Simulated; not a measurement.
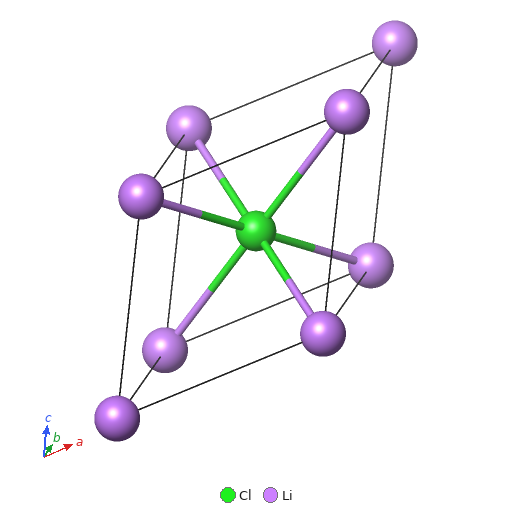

System: LiCl, space group Fm-3m (No. 225). The picture shows the cell.

Input of the run:
```
crystal:
  lattice:
    - [0.0, 2.56477, 2.56477]
    - [2.56477, 0.0, 2.56477]
    - [2.56477, 2.56477, 0.0]
  atoms:
    - { symbol: Cl, position: [0.5, 0.5, 0.5] }
    - { symbol: Li, position: [0.0, 0.0, 0.0] }
hamiltonian:
  xc: pbesol
  pseudopotentials: { kind: paw }
kpoints:
  mp_grid: { grid: [7, 7, 7] }
scf:
  occupations: { method: fixed }
output:
  forces: true
  stress: true
elastic:
  mode: relaxed_ion
  stencil: two_point
```

Command:
```bash
dft run input.yaml --threads 2 --pin off --max-ram 5632MiB --backend cpu --events-out ev --progress --plain --runs-dir out
```

Method: plane-wave DFT, no spin polarisation; elastic constants in Voigt order on the axes of the given cell. Level: PBEsol.

```
         setting                                 value
          k mesh                                 7×7×7
     occupations                                 fixed
      potentials                            built-in PAW
     wave cutoff                                420 eV
  density cutoff                               1680 eV
program settings  xc grid level 2, xc grid task forces
```

What does the calculation give for the Young's modulus as a surface whose radius and colour give its value in each direction?

Over all directions E runs from 42 to 56 GPa, a ratio of 1.36. E is 42 GPa along x, y and z alike, and 56 GPa along the body diagonal x + y + z. The Hill averages are K = 30 GPa and G = 21 GPa; K/G = 1.44.

Stiffness matrix C (GPa), Voigt order:
```
      xx    yy    zz    yz    xz    xy
xx  51.5  18.6  18.6   0.0   0.0   0.0
yy  18.6  51.5  18.6   0.0   0.0   0.0
zz  18.6  18.6  51.5   0.0   0.0   0.0
yz   0.0   0.0   0.0  23.9   0.0   0.0
xz   0.0   0.0   0.0   0.0  23.9   0.0
xy   0.0   0.0   0.0   0.0   0.0  23.9
```

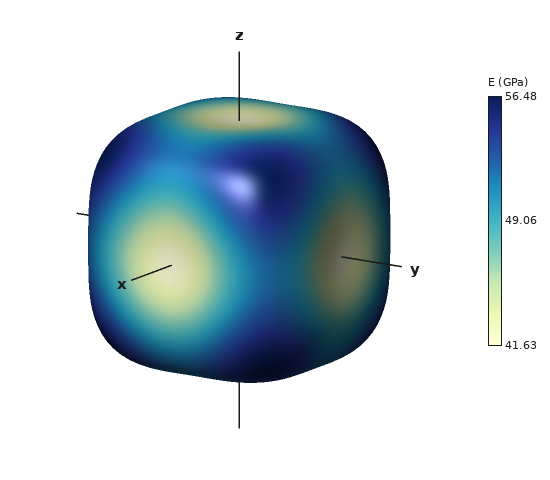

Time and hardware: the PBEsol elastic-constant run behind this (2 atoms in its input) took 2.8 s of wall time on 2 threads of Arm Neoverse V1, with a peak memory of 0.3 GiB. The host was shared, so the time is rough. The program was a development build.
